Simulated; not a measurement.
## Geometry relaxation of W12O (part 1 of 2)

W12O (slab, 13 atoms in the cell), computed with DFT PBE, scalar-relativistic, plane waves, PAW, PAW set soft_1, no spin polarisation.

The structure derives from an entry of the Crystallography Open Database. The input holds or restrains some coordinates. Forces given for the steps count only the free coordinates. Figures and captions count atoms from 1; the log counts them from 0 in places.

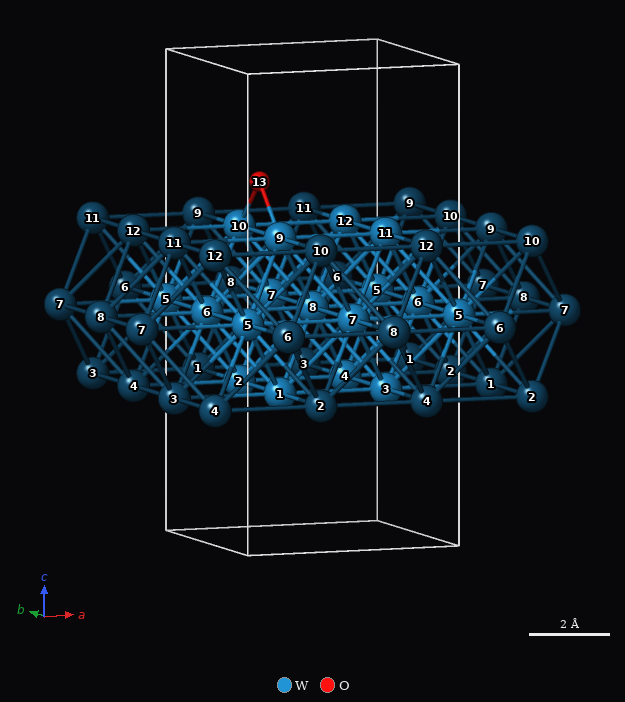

Figure 1. The starting structure (ball-and-stick view of the cell of the calculation, with the vacuum cut short, seen slightly off an axis; neighbours outside the cell are drawn fainter; atoms are numbered from 1 in the order of the input). An atom can appear more than once, as a periodic image. Near neighbours in the periodic cell (some may lie outside the picture): W has 8 W at 2.82 to 2.85 Å; W has 12 W at 2.82 to 2.85 Å; W has 1 O at 1.92 Å and 8 W at 2.82 to 2.85 Å; O has 2 W at 1.92 Å.

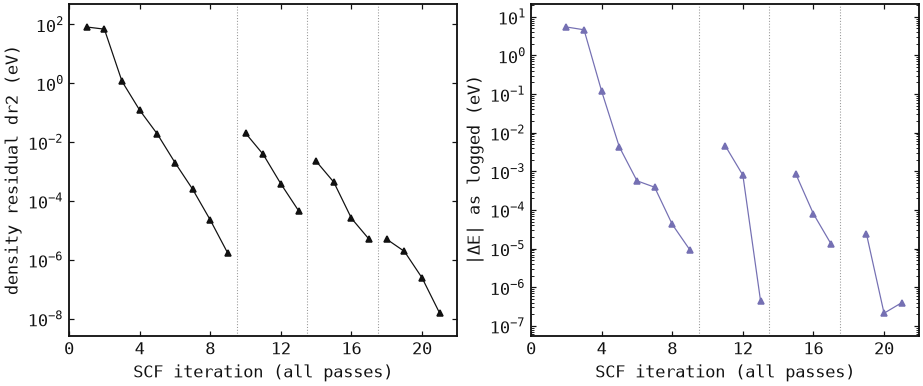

Figure 2. Convergence of the self-consistent field: density residual dr2 and size of the energy change against the SCF iteration. The dotted lines part the SCF passes of the relaxation: geometry steps, rejected trials and re-solves on a re-selected basis. The passes take 9, 4, 4 and 4 iterations.

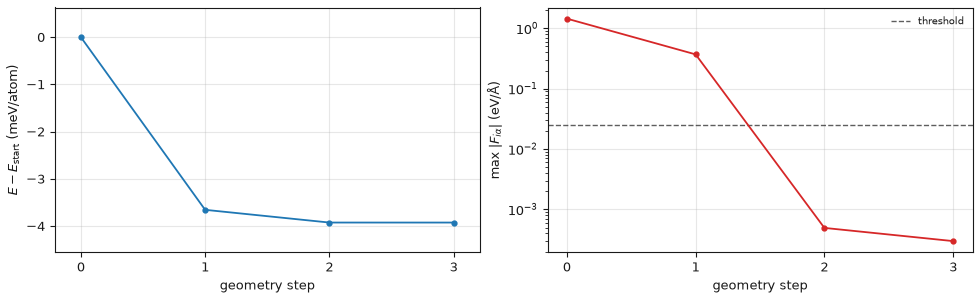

Figure 3. Progress of the restrained relaxation, step by step (the first geometry is step 0 here and step 1 in the log).

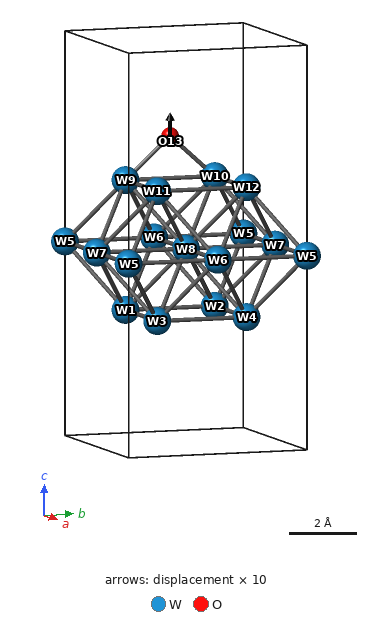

Figure 4. The starting structure with the displacements as black arrows, magnified 10 times (ball-and-stick view of the cell of the calculation, with the vacuum cut short, seen slightly off an axis). The energy falls by 3.9 meV per atom in 3 geometry steps. Largest force component: 1.4 eV/Å at the start, 0.0003 eV/Å at the end. The largest move is that of O13, 0.072 Å. W stays in place. The lattice vectors keep their values. Distances before and after: W10–O13 1.917 → 1.966 Å. Among the angles that change: W9–O13–W10 96.2° → 93.1°. (Atoms are counted from 1 in the order of the input.)

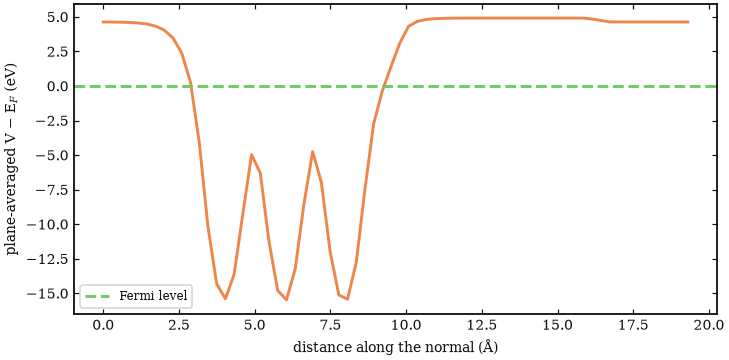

Figure 5. Plane average of the electrostatic potential energy of an electron across the cell, from the Fermi level. The vacuum level lies 4.91 eV above the Fermi level on the upper side and 4.63 eV on the lower.

These pictures come from the run below.

Input file
```yaml
crystal:
  lattice:
    - [5.7094426444, 0.0, 0.0]
    - [0.0, 5.7094426444, 0.0]
    - [0.0, 0.0, 19.4446428403]
  atoms:
    - { symbol: W, position: [0.25, 0.25, 0.2057121868] }
    - { symbol: W, position: [0.25, 0.75, 0.2057121868] }
    - { symbol: W, position: [0.75, 0.25, 0.2057121868] }
    - { symbol: W, position: [0.75, 0.75, 0.2057121868] }
    - { symbol: W, position: [0.0, 0.0, 0.3071173005] }
    - { symbol: W, position: [0.0, 0.5, 0.3071173005] }
    - { symbol: W, position: [0.5, 0.0, 0.3071173005] }
    - { symbol: W, position: [0.5, 0.5, 0.3071173005] }
    - { symbol: W, position: [0.25, 0.25, 0.408577463] }
    - { symbol: W, position: [0.25, 0.75, 0.408577463] }
    - { symbol: W, position: [0.75, 0.25, 0.408577463] }
    - { symbol: W, position: [0.75, 0.75, 0.408577463] }
    - { symbol: O, position: [0.25, 0.5, 0.4744053628] }
basis:
  ecutwfc: 420
kpoints:
  mp_grid: { grid: [5, 5, 1] }
hamiltonian:
  xc: pbe
  pseudopotentials: { kind: paw, paw: { folder: soft_1 } }
scf:
  occupations: { method: gaussian, width: 0.1 }
output:
  forces: true
  eigenvalues: true
relax:
  adjacent_minimum: "off"
  f_tol: 0.025
  max_steps: 16
  constraints:
    - { sites: [0, 1, 2, 3, 4, 5, 6, 7, 8, 9, 10, 11] }
    - { sites: [12], fix: xy }
efield:
  axis: 3
  dipole_correction: true
  ramp_width: 0.04
```

Command:
```bash
dft run input.yaml --threads 4 --pin off --max-ram 12288MiB --backend cpu --events-out ev --progress --plain --runs-dir out
```

The program's output
```
Engine: dft, x86_64-unknown-linux-gnu
Pseudopotentials: kind: paw
Pseudopotential: W, paw, valence charge 14, recommended cutoff 420 eV (normal), [file]
Pseudopotential: O, paw, valence charge 6, recommended cutoff 420 eV (normal), [file]
Functional definition: PBE
  parameter kappa = 0.804
  parameter beta = 0.06672455060314922
  exchange = pbe_x(kappa = kappa, mu = beta*pi^2/3)
  correlation = pbe_c(beta = beta)
Crystal: 13 atoms, lattice volume = 633.851 Å³
Basis set: ecut = 420 eV, 12501 PW (Γ), exchange–correlation on 80×80×270 points (8 copies of the dense FFT grid, shifted against one another)
Bands: 105, of which v1, the nominal top of the filled ones, is band 87 counted from 1 (86 counted from 0)
Symmetry: 4 space group operations
Space group: Pmm2 (ITA 25), of the structure as read, at distance tolerance 8.6e-5 Å
k-points: 9 of 25
Non-local potential: W, projectors of the file, l = 0: 3, l = 1: 2, l = 2: 2, l = 3: 1
Non-local potential: O, projectors of the file, l = 0: 2, l = 1: 2, l = 2: 1
PAW form: soft (Blöchl's): semilocal exchange-correlation on the pseudo side does not see the compensation charge
PAW one-centre angular grid: W, 590 points (default); XC on 64 Gauss nodes
PAW one-centre angular grid: O, 110 points (default); XC on 64 Gauss nodes
Initial density: superposition of atomic densities (neutral atoms: chi_scale 0, normalization atom)
Initial wavefunctions: pseudopotential atomic-orbital guess
Functional: x = pbe(κ = 0.804, μ = 0.2195149727645171), c = pbe(β = 0.06672455060314922)
SCF iter   1: F=—  HF=-125190.792238 eV  |F-HF|=—  |Δ(HF+E_count)|=         —  Δρ=5.19e-2  dr2=8.12e1  ethr=3.10e-3  p=0.000 e·Å  D=1.31e-6 V/Å  ΔV_dip=-0.00 eV  dr2_dipole=6.84e-1  V_vac-E_F(+/−)=6.91/6.91 eV  ⟨swp⟩=9.7  Hψ=4471  notcnv=0
efield: sawtooth ramp at fractional position 0.8201 (placed from the atoms, in the widest stretch of the axis that holds none; the zero of the levels goes with the place), width 0.0400; the density the first Hamiltonian is built on has a dipole p = 0.000 e·Å; the dipole correction subtracts the counter field D = 1.31e-6 V/Å, which shifts the + side's vacuum level by -0.00 eV against the − side's; the planar-averaged density in the ramp window peaks in size at 9.9e-7 e/Å³
preconditioner: auto → LDOS  [metal: Δε(μ)=0.014 eV  Ē_g=4.644 eV  σ=0.100 eV  W_gap=0.08  n_scr=92 (ndim 8)  ℏωp=12.9 eV  f_vac=0.572  D(μ)=12.59/eV (n_scr^D=74)  β→1.0]
SCF iter   2: F=—  HF=-125185.318329 eV  |F-HF|=—  |Δ(HF+E_count)|=    5.47e0  Δρ=4.33e-2  dr2=6.85e1  ethr=3.10e-3  p=0.101 e·Å  D=2.88e-2 V/Å  ΔV_dip=-0.56 eV  dr2_dipole=3.74e0  V_vac-E_F(+/−)=3.64/4.20 eV  ⟨swp⟩=4.0  Hψ=2352  notcnv=0  defer=75
SCF iter   3: F=—  HF=-125180.689258 eV  |F-HF|=—  |Δ(HF+E_count)|=    4.63e0  Δρ=6.76e-3  dr2=1.15e0  ethr=3.10e-3  p=-0.005 e·Å  D=-1.46e-3 V/Å  ΔV_dip=0.03 eV  dr2_dipole=1.67e-2  V_vac-E_F(+/−)=5.26/5.24 eV  ⟨swp⟩=4.0  Hψ=2124  notcnv=0  defer=60
SCF iter   4: F=—  HF=-125180.570914 eV  |F-HF|=—  |Δ(HF+E_count)|=   1.18e-1  Δρ=2.70e-3  dr2=1.21e-1  ethr=6.61e-4  p=-0.018 e·Å  D=-5.10e-3 V/Å  ΔV_dip=0.10 eV  dr2_dipole=6.82e-3  V_vac-E_F(+/−)=4.89/4.79 eV  ⟨swp⟩=2.8  Hψ=1354  notcnv=0  defer=60
SCF iter   5: F=—  HF=-125180.566613 eV  |F-HF|=—  |Δ(HF+E_count)|=   4.30e-3  Δρ=1.15e-3  dr2=1.87e-2  ethr=6.96e-5  p=-0.022 e·Å  D=-6.37e-3 V/Å  ΔV_dip=0.12 eV  dr2_dipole=1.43e-4  V_vac-E_F(+/−)=4.83/4.71 eV  ⟨swp⟩=2.1  Hψ=1386  notcnv=0  defer=60
SCF iter   6: F=—  HF=-125180.566044 eV  |F-HF|=—  |Δ(HF+E_count)|=   5.69e-4  Δρ=3.58e-4  dr2=2.00e-3  ethr=1.07e-5  p=-0.023 e·Å  D=-6.51e-3 V/Å  ΔV_dip=0.13 eV  dr2_dipole=5.32e-6  V_vac-E_F(+/−)=4.80/4.67 eV  ⟨swp⟩=2.7  Hψ=1636  notcnv=0  defer=60
SCF iter   7: F=—  HF=-125180.565656 eV  |F-HF|=—  |Δ(HF+E_count)|=   3.88e-4  Δρ=1.05e-4  dr2=2.49e-4  ethr=1.15e-6  p=-0.025 e·Å  D=-7.01e-3 V/Å  ΔV_dip=0.14 eV  dr2_dipole=1.46e-5  V_vac-E_F(+/−)=4.79/4.65 eV  ⟨swp⟩=2.7  Hψ=1574  notcnv=0  defer=60
SCF iter   8: F=—  HF=-125180.565698 eV  |F-HF|=—  |Δ(HF+E_count)|=   4.23e-5  Δρ=4.00e-5  dr2=2.24e-5  ethr=1.43e-7  p=-0.025 e·Å  D=-7.18e-3 V/Å  ΔV_dip=0.14 eV  dr2_dipole=9.57e-11  V_vac-E_F(+/−)=4.78/4.64 eV  ⟨swp⟩=2.0  Hψ=1200  notcnv=0  defer=60
SCF iter   9: F=-125180.565709 eV  HF=-125180.565707 eV  |F-HF|=1.59e-6  |Δ(HF+E_count)|=   9.21e-6  Δρ=1.40e-5  dr2=1.63e-6  ethr=8.98e-9  p=-0.026 e·Å  D=-7.32e-3 V/Å  ΔV_dip=0.14 eV  dr2_dipole=1.09e-7  V_vac-E_F(+/−)=4.78/4.63 eV  ⟨swp⟩=16.8  Hψ=4724  notcnv=0
SCF 1 converged in 9 iterations: F = -125180.565709 eV  dr2 = 1.63e-6
  greatest PAW one-centre occupation: 0.999 electrons in one spin orbital (limit 2), on the W atom at site 6 (counted from 0), in its partial waves of l = 0
relax step   1: F+E_penalty+E_count = -125180.56570899 eV  Δ(F+E_penalty+E_count) = +0.000e0 eV  max|allowed force component| = 1.448e0 eV/Å  Δτ_max = 0.0000 Å  (9 SCF iters, dr2 threshold 1.56e-5 eV, accepted)
Initial density: handed on by an earlier stage of this run
Initial wavefunctions: those handed on with the density
iter 1 solved again at ethr=1.17e-5 eV; its pass at ethr=3.10e-3 eV (dr2=2.04e-2 eV) is discarded
SCF iter   1: F=—  HF=-125180.618639 eV  |F-HF|=—  |Δ(HF+E_count)|=         —  Δρ=1.54e-3  dr2=2.00e-2  ethr=1.17e-5  p=-0.026 e·Å  D=-7.32e-3 V/Å  ΔV_dip=0.14 eV  dr2_dipole=4.61e-3  V_vac-E_F(+/−)=4.78/4.64 eV  ⟨swp⟩=2.8  Hψ=2625  notcnv=0  defer=50
efield: sawtooth ramp at fractional position 0.8201 (handed on by an earlier solve), width 0.0400; the density the first Hamiltonian is built on has a dipole p = -0.026 e·Å; the dipole correction subtracts the counter field D = -7.32e-3 V/Å, which shifts the + side's vacuum level by +0.14 eV against the − side's; the planar-averaged density in the ramp window peaks in size at 2.1e-6 e/Å³
preconditioner: auto → LDOS  [metal: Δε(μ)=0.015 eV  Ē_g=4.355 eV  σ=0.100 eV  W_gap=0.09  n_scr=92 (ndim 8)  ℏωp=13.0 eV  f_vac=0.580  D(μ)=23.70/eV (n_scr^D=204)  β→1.0]
SCF iter   2: F=—  HF=-125180.614033 eV  |F-HF|=—  |Δ(HF+E_count)|=   4.61e-3  Δρ=7.97e-4  dr2=3.79e-3  ethr=1.15e-5  p=-0.044 e·Å  D=-1.26e-2 V/Å  ΔV_dip=0.24 eV  dr2_dipole=1.97e-5  V_vac-E_F(+/−)=4.88/4.63 eV  ⟨swp⟩=3.0  Hψ=1304  notcnv=0  defer=50
SCF iter   3: F=—  HF=-125180.613238 eV  |F-HF|=—  |Δ(HF+E_count)|=   7.95e-4  Δρ=1.77e-4  dr2=3.79e-4  ethr=2.18e-6  p=-0.042 e·Å  D=-1.19e-2 V/Å  ΔV_dip=0.23 eV  dr2_dipole=4.66e-5  V_vac-E_F(+/−)=4.87/4.63 eV  ⟨swp⟩=3.0  Hψ=1718  notcnv=0  defer=50
SCF iter   4: F=-125180.613231 eV  HF=-125180.613239 eV  |F-HF|=7.47e-6  |Δ(HF+E_count)|=   4.49e-7  Δρ=6.50e-5  dr2=4.66e-5  ethr=5.75e-8  p=-0.043 e·Å  D=-1.24e-2 V/Å  ΔV_dip=0.24 eV  dr2_dipole=7.68e-7  V_vac-E_F(+/−)=4.87/4.63 eV  ⟨swp⟩=11.6  Hψ=5088  notcnv=0
SCF 2 converged in 4 iterations: F = -125180.613231 eV  dr2 = 4.66e-5
relax step   2: F+E_penalty+E_count = -125180.61323111 eV  Δ(F+E_penalty+E_count) = -4.752e-2 eV  max|allowed force component| = 3.699e-1 eV/Å  Δτ_max = 0.0529 Å  (4 SCF iters, dr2 threshold 1.00e-4 eV, accepted)
SCF iter   1: F=—  HF=-125180.617654 eV  |F-HF|=—  |Δ(HF+E_count)|=         —  Δρ=5.74e-4  dr2=2.22e-3  ethr=1.49e-5  p=-0.043 e·Å  D=-1.24e-2 V/Å  ΔV_dip=0.24 eV  dr2_dipole=4.01e-4  V_vac-E_F(+/−)=4.87/4.63 eV  ⟨swp⟩=2.9  Hψ=1538  notcnv=0  defer=7
efield: sawtooth ramp at fractional position 0.8201 (handed on by an earlier solve), width 0.0400; the density the first Hamiltonian is built on has a dipole p = -0.043 e·Å; the dipole correction subtracts the counter field D = -1.24e-2 V/Å, which shifts the + side's vacuum level by +0.24 eV against the − side's; the planar-averaged density in the ramp window peaks in size at 2.3e-6 e/Å³
preconditioner: auto → LDOS  [metal: Δε(μ)=0.017 eV  Ē_g=4.343 eV  σ=0.100 eV  W_gap=0.10  n_scr=92 (ndim 8)  ℏωp=13.0 eV  f_vac=0.580  D(μ)=23.60/eV (n_scr^D=204)  β→1.0]
SCF iter   2: F=—  HF=-125180.616800 eV  |F-HF|=—  |Δ(HF+E_count)|=   8.54e-4  Δρ=2.94e-4  dr2=4.32e-4  ethr=1.28e-6  p=-0.050 e·Å  D=-1.43e-2 V/Å  ΔV_dip=0.28 eV  dr2_dipole=9.70e-7  V_vac-E_F(+/−)=4.91/4.63 eV  ⟨swp⟩=3.0  Hψ=1582  notcnv=0  defer=7
SCF iter   3: F=—  HF=-125180.616721 eV  |F-HF|=—  |Δ(HF+E_count)|=   7.90e-5  Δρ=5.37e-5  dr2=2.55e-5  ethr=2.48e-7  p=-0.049 e·Å  D=-1.41e-2 V/Å  ΔV_dip=0.27 eV  dr2_dipole=1.33e-6  V_vac-E_F(+/−)=4.91/4.63 eV  ⟨swp⟩=3.0  Hψ=1408  notcnv=0  defer=7
SCF iter   4: F=-125180.616734 eV  HF=-125180.616734 eV  |F-HF|=4.75e-7  |Δ(HF+E_count)|=   1.31e-5  Δρ=1.86e-5  dr2=4.96e-6  ethr=4.92e-9  p=-0.050 e·Å  D=-1.43e-2 V/Å  ΔV_dip=0.28 eV  dr2_dipole=2.75e-7  V_vac-E_F(+/−)=4.91/4.63 eV  ⟨swp⟩=12.8  Hψ=4853  notcnv=0
SCF 3 converged in 4 iterations: F = -125180.616734 eV  dr2 = 4.96e-6
relax step   3: F+E_penalty+E_count = -125180.61673362 eV  Δ(F+E_penalty+E_count) = -3.503e-3 eV  max|allowed force component| = 4.928e-4 eV/Å  Δτ_max = 0.0191 Å  (4 SCF iters, dr2 threshold 8.55e-6 eV, accepted)
iter 1 solved again at ethr=2.85e-9 eV; its pass at ethr=3.10e-3 eV (dr2=4.97e-6 eV) is discarded
```

Cost: a run of the PBE relaxation behind this (13 atoms in its input) took 50 s on 4 threads of Intel Xeon Platinum 8259CL (Skylake/Cascade Lake), with a peak memory of 1.7 GiB. The host was shared with other jobs. The program was a development build.
